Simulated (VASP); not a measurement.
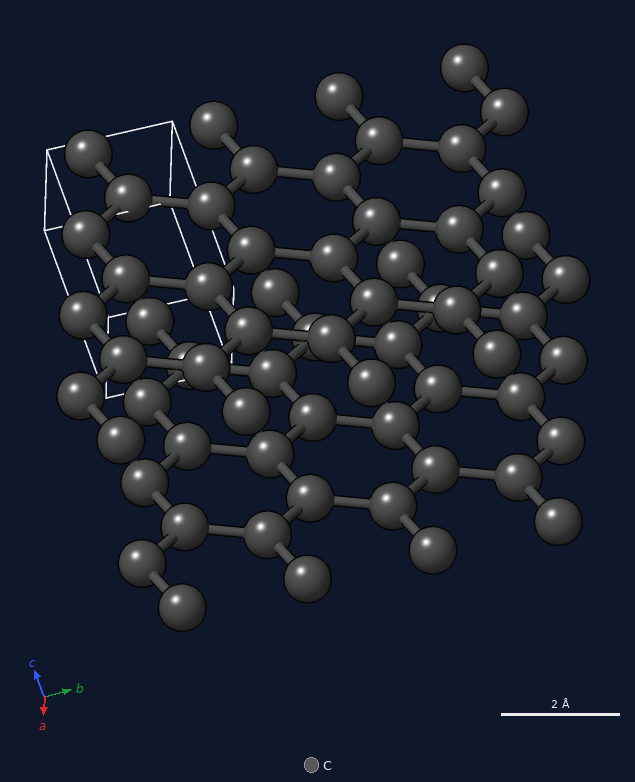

**Figure 1.** The structure as given in the input (ball-and-stick view of the reduced cell, repeated 4 × 4 × 1, seen at an oblique angle).

# Born-charge calculation, with input and output: C (part 1 of 2)

C (C2/m, 2 atoms in the cell), computed with Kohn-Sham DFT of a periodic cell, LDA, VASP PAW LDA potentials, recommended, no spin polarisation (VASP 6.6.1).

The structure derives from a Materials Project entry.

## INCAR
```
  PREC = Accurate
  ENCUT = 350
  EDIFF = 1E-8
  ISMEAR = 0
  SIGMA = 0.02
  LREAL = F
  LASPH = T
  NELM = 100
  ALGO = Normal
  ISIF = 2
  LWAVE = F
  LCHARG = F
  GGA = CA
  LEPSILON = T
  IBRION = 8
  NSW = 1
```

## KPOINTS
```
Automatic mesh
0
Gamma
  16 16 10
```

## POSCAR
```
C
1.0
    2.1184700000     -1.2228300000     -0.0037000000
    2.1184700000      1.2228300000     -0.0037000000
   -1.3793800000      0.0000000000      3.3014600000
C
2
Direct
    0.8334100000      0.8334100000      0.0001800000
    0.1665900000      0.1665900000      0.9998200000
```

Command:
```bash
cat potpaw_LDA.64/C/POTCAR > POTCAR
mpirun -np 1 vasp_std > vasp.out
```

## OSZICAR
```
N       E                     dE             d eps       ncg     rms          rms(c)
DAV:   1    -0.925546805752E+01   -0.92555E+01   -0.35128E+03 11880   0.645E+02
DAV:   2    -0.215637783133E+02   -0.12308E+02   -0.11643E+02 16888   0.897E+01
DAV:   3    -0.216747063739E+02   -0.11093E+00   -0.11093E+00 13464   0.949E+00
DAV:   4    -0.216750031195E+02   -0.29675E-03   -0.29675E-03 18216   0.454E-01
DAV:   5    -0.216750032027E+02   -0.83281E-07   -0.83281E-07 13120   0.584E-03    0.658E+00
DAV:   6    -0.206124640686E+02    0.10625E+01   -0.11698E+00 12728   0.753E+00    0.376E+00
DAV:   7    -0.202789587040E+02    0.33351E+00   -0.11841E+00 14256   0.751E+00    0.103E+00
DAV:   8    -0.202779347926E+02    0.10239E-02   -0.11662E-02 13648   0.953E-01    0.103E-01
DAV:   9    -0.202776534341E+02    0.28136E-03   -0.83663E-04 15976   0.208E-01    0.460E-02
DAV:  10    -0.202776581054E+02   -0.46713E-05   -0.36761E-05 14032   0.513E-02    0.207E-02
[... 117 further cycles ...]
RMM:   2    -0.120325466509E+00   -0.74814E-03   -0.12003E-03 16769   0.324E-01    0.192E-01
RMM:   3    -0.120202685332E+00    0.12278E-03   -0.46486E-04 15517   0.175E-01    0.977E-02
RMM:   4    -0.120535737128E+00   -0.33305E-03   -0.25388E-04 16021   0.131E-01    0.200E-02
RMM:   5    -0.120415956055E+00    0.11978E-03   -0.85450E-06 18097   0.253E-02    0.200E-03
RMM:   6    -0.120418916494E+00   -0.29604E-05   -0.18662E-07 18807   0.360E-03    0.684E-04
RMM:   7    -0.120409045214E+00    0.98713E-05   -0.16331E-08 17044   0.109E-03    0.728E-05
RMM:   8    -0.120409823738E+00   -0.77852E-06   -0.19955E-09 19563   0.204E-04    0.325E-05
RMM:   9    -0.120409675678E+00    0.14806E-06   -0.19955E-09 18962   0.730E-05    0.338E-06
RMM:  10    -0.120409644372E+00    0.31306E-07   -0.82137E-09 20736   0.219E-05    0.151E-06
RMM:  11    -0.120409646155E+00   -0.17837E-08   -0.15361E-09 16436   0.141E-05    0.216E-07
 Linear response finished
```

## Parts of OUTCAR
```
PREC = Accurate
   ENCUT = 350
   EDIFF = 1E-8
   ISMEAR = 0
   LREAL = F
   LASPH = T
   NELM = 100
   ISIF = 2
   GGA = CA
   LEPSILON = T
   IBRION = 8
   NSW = 1

 ion  position               nearest neighbor table
   1  0.833  0.833  0.000-   2 1.41   2 1.41   2 1.41
   2  0.167  0.167  1.000-   1 1.41   1 1.41   1 1.41

  LATTYP: Found a base centered monoclinic cell.
 ALAT       =     4.2369464622
 B/A-ratio  =     0.5772223043
 C/A-ratio  =     0.8444841193
 COS(beta)  =    -0.3871243343

  Lattice vectors:

 A1 = (   2.1184700000,  -1.2228300000,  -0.0037000000)
 A2 = (   2.1184700000,   1.2228300000,  -0.0037000000)
 A3 = (  -1.3793800000,   0.0000000000,   3.3014600000)

Analysis of symmetry for initial positions (statically):
=====================================================================
 Subroutine PRICEL returns:
 Original cell was already a primitive cell.

 Routine SETGRP: Setting up the symmetry group for a
 base centered monoclinic supercell.

 Subroutine GETGRP returns: Found  4 space group operations
 (whereof  4 operations were pure point group operations)
 out of a pool of  4 trial point group operations.

The static configuration has the point symmetry C_2h.

Analysis of symmetry for dynamics (positions and initial velocities):
=====================================================================
 Subroutine PRICEL returns:
 Original cell was already a primitive cell.

 Routine SETGRP: Setting up the symmetry group for a
 base centered monoclinic supercell.

 Subroutine GETGRP returns: Found  4 space group operations
 (whereof  4 operations were pure point group operations)
 out of a pool of  4 trial point group operations.

The dynamic configuration has the point symmetry C_2h.

 Subroutine INISYM returns: Found  4 space group operations
 (whereof  4 operations are pure point group operations),
 and found     1 'primitive' translations

----------------------------------------------------------------------------------------

                                     Primitive cell

  volume of cell :      17.0926

  direct lattice vectors                    reciprocal lattice vectors
     2.118470000 -1.222830000 -0.003700000     0.236191746 -0.408887580  0.098683058
     2.118470000  1.222830000 -0.003700000     0.236191746  0.408887580  0.098683058
    -1.379380000  0.000000000  3.301460000     0.000529408  0.000000000  0.303117486

  length of vectors
     2.446066647  2.446066647  3.578034002     0.482404333  0.482404333  0.303117948

  position of ions in fractional coordinates (direct lattice)
     0.833410000  0.833410000  0.000180000
     0.166590000  0.166590000  0.999820000

  ion indices of the primitive-cell ions
   primitive index   ion index
                 1           1
                 2           2

----------------------------------------------------------------------------------------

 KPOINTS: Automatic mesh

Automatic generation of k-mesh.
 Grid dimensions read from file:
 generate k-points for:   16   16   10

 Generating k-lattice:

  Cartesian coordinates                     Fractional coordinates (reciprocal lattice)
     0.014761984 -0.025555474  0.006167691     0.062500000 -0.000000000 -0.000000000
     0.014761984  0.025555474  0.006167691    -0.000000000  0.062500000 -0.000000000
     0.000052941  0.000000000  0.030311749     0.000000000  0.000000000  0.100000000

  Length of vectors
     0.030150271  0.030150271  0.030311795

  Shift w.r.t. Gamma in fractional coordinates (k-lattice)
     0.000000000  0.000000000  0.000000000

 Subroutine IBZKPT returns following result:
 ===========================================

 Found    690 irreducible k-points:

 Following reciprocal coordinates:
            Coordinates               Weight
  0.000000  0.000000  0.000000      1.000000
  0.062500 -0.000000  0.000000      4.000000
  0.125000 -0.000000  0.000000      4.000000
  0.187500 -0.000000  0.000000      4.000000
  0.250000 -0.000000  0.000000      4.000000
  0.312500 -0.000000  0.000000      4.000000
  0.375000 -0.000000  0.000000      4.000000
  0.437500  0.000000  0.000000      4.000000
  0.500000 -0.000000  0.000000      2.000000
  0.062500  0.062500  0.000000      2.000000
  0.125000  0.062500  0.000000      4.000000
  0.187500  0.062500  0.000000      4.000000
  0.250000  0.062500  0.000000      4.000000
  0.312500  0.062500  0.000000      4.000000
  0.375000  0.062500  0.000000      4.000000
  0.437500  0.062500 -0.000000      4.000000
  0.500000  0.062500  0.000000      4.000000
 -0.437500  0.062500  0.000000      4.000000
 -0.375000  0.062500 -0.000000      4.000000
 -0.312500  0.062500  0.000000      4.000000
 -0.250000  0.062500 -0.000000      4.000000
 -0.187500  0.062500 -0.000000      4.000000
 -0.125000  0.062500 -0.000000      4.000000
 -0.062500  0.062500  0.000000      2.000000
 [... further k-points ...]
   k-points           NKPTS =    690   k-points in BZ     NKDIM =    690   number of bands    NBANDS=      8
   number of dos      NEDOS =    301   number of ions     NIONS =      2
   total plane-waves  NPLWV =   6144
   dimension x,y,z NGX =    16 NGY =   16 NGZ =   24
   dimension x,y,z NGXF=    32 NGYF=   32 NGZF=   48
   ions per type =               2
   NGX,Y,Z   is equivalent  to a cutoff of  10.87, 10.87, 11.15 a.u.
   NGXF,Y,Z  is equivalent  to a cutoff of  21.75, 21.75, 22.30 a.u.
 SYSTEM =  unknown system
   PREC   = accura    normal or accurate (medium, high low for compatibility)
   ISTART =      0    job   : 0-new  1-cont  2-samecut
   ICHARG =      2    charge: 1-file 2-atom 10-const
   ISPIN  =      1    spin polarized calculation?
   LNONCOLLINEAR =      F non collinear calculations
   LSORBIT =      F    spin-orbit coupling
   LASPH  =      T    aspherical Exc in radial PAW
   ENCUT  =  350.0 eV  25.72 Ry    5.07 a.u.   3.73  3.73  5.46*2*pi/ulx,y,z
   NELM   =    100;   NELMIN=  2; NELMDL= -5     # of ELM steps
   EDIFF  = 0.1E-07   stopping-criterion for ELM
   LREAL  =      F    real-space projection
   EDIFFG = 0.1E-06   stopping-criterion for IOM
   NSW    =      1    number of steps for IOM
   IBRION =      8    ionic relax: 0-MD 1-quasi-New 2-CG
   NFREE  =      0    steps in history (QN), initial steepest desc. (CG)
   ISIF   =      2    stress and relaxation
   ISYM   =      2    0-nonsym 1-usesym 2-fastsym
   POTIM  = 0.5000    time-step for ionic-motion
   TEBEG  =    0.0;   TEEND  =   0.0 temperature during run
   PSTRESS=    0.0 pullay stress
   NELECT =       8.0000    total number of electrons
   NUPDOWN=      -1.0000    fix difference up-down
   EMIN   =  10.00;   EMAX   =-10.00  energy-range for DOS
   EFERMI =   0.00;   METHOD = LEGACY
   ISMEAR =     0;   SIGMA  =   0.02  broadening in eV -4-tet -1-fermi 0-gaus
   EFERMI_NEDOS =   21; number of points for ismear=-14 and -15
   IALGO  =     38    algorithm
   IMIX   =      4    mixing-type and parameters
     AMIX     =   0.40;   BMIX     =  1.00
     AMIX_MAG =   1.60;   BMIX_MAG =  1.00
  volume/ion in A,a.u.               =       8.55        57.67
  Fermi-wavevector in a.u.,A,eV,Ry     =   1.271069  2.401972 21.981785  1.615616
  Thomas-Fermi vector in A             =   2.404022
   LORBIT       =      0    0 simple, 1 ext, 2 COOP (PROOUT), +10 PAW based schemes
   GGA     = CA    functional components
   LHFCALC =     F    Hartree Fock is set to
   AEXX    =    0.0000 exact exchange contribution
   IVDW    =     0    specifies the selected vdW correction
   LEPSILON=     T    determine dielectric tensor
   LRPA    =     F    only Hartree local field effects (RPA)
 non-spin polarized calculation
 Gauss-broadening in eV      SIGMA  =   0.02
  energy-cutoff  :      350.00
  volume of cell :       17.09
 maximum number of plane-waves:       266
   NGX =  7   NGY =  7   NGZ = 11

--------------------------------------- Ionic step        1  -------------------------------------------

 number of electron       8.0000001 magnetization

 E-fermi :   4.8485     XC(G=0): -10.9117     alpha+bet :-11.9275

 val. band max:        4.7665398350   @ k =  -0.3125   0.3125   0.0000
 cond. band min:       5.1104540332   @ k =  -0.3125   0.3750   0.3000
 fundamental gap:      0.3439141982
 Fermi energy:         4.8484539139

 k-point     1 :       0.0000    0.0000    0.0000
  band No.  band energies     occupation
      1     -14.8086      2.00000
      2      -1.7560      2.00000
      3       1.8559      2.00000
      4       1.8602      2.00000
      5       8.8001      0.00000
      6      13.3982      0.00000
      7      13.4034      0.00000
      8      16.4439      0.00000

 k-point     2 :       0.0625   -0.0000    0.0000
  band No.  band energies     occupation
      1     -14.7132      2.00000
      2      -1.6605      2.00000
      3       1.4909      2.00000
      4       1.6580      2.00000
      5       8.9354      0.00000
      6      13.4383      0.00000
      7      13.8022      0.00000
      8      16.1080      0.00000

 k-point     3 :       0.1250   -0.0000    0.0000
  band No.  band energies     occupation
      1     -14.4275      2.00000
      2      -1.3691      2.00000
      3       0.5032      2.00000
      4       1.1460      2.00000
      5       9.3422      0.00000
      6      13.5104      0.00000
      7      14.9193      0.00000
      8      15.1875      0.00000

 k-point     4 :       0.1875   -0.0000    0.0000
  band No.  band energies     occupation
      1     -13.9534      2.00000
      2      -0.9033      2.00000
      3      -0.8849      2.00000
      4       0.4852      2.00000
      5      10.0154      0.00000
      6      13.4460      0.00000
      7      13.8721      0.00000
      8      16.5788      0.00000

 k-point     5 :       0.2500   -0.0000    0.0000
  band No.  band energies     occupation
      1     -13.2945      2.00000
      2      -2.5041      2.00000
      3      -0.2294      2.00000
      4      -0.1780      2.00000
      5      10.9293      0.00000
      6      12.2169      0.00000
      7      13.3732      0.00000
      8      18.5952      0.00000

 [... the levels of 18 k-points are left out ...]
```

Run time: the VASP run behind this (2 atoms in its input) took 5.1 min (wall time) on one MPI rank of AMD EPYC 9R45 (Zen 5). The host was shared with other jobs, which can slow a run.
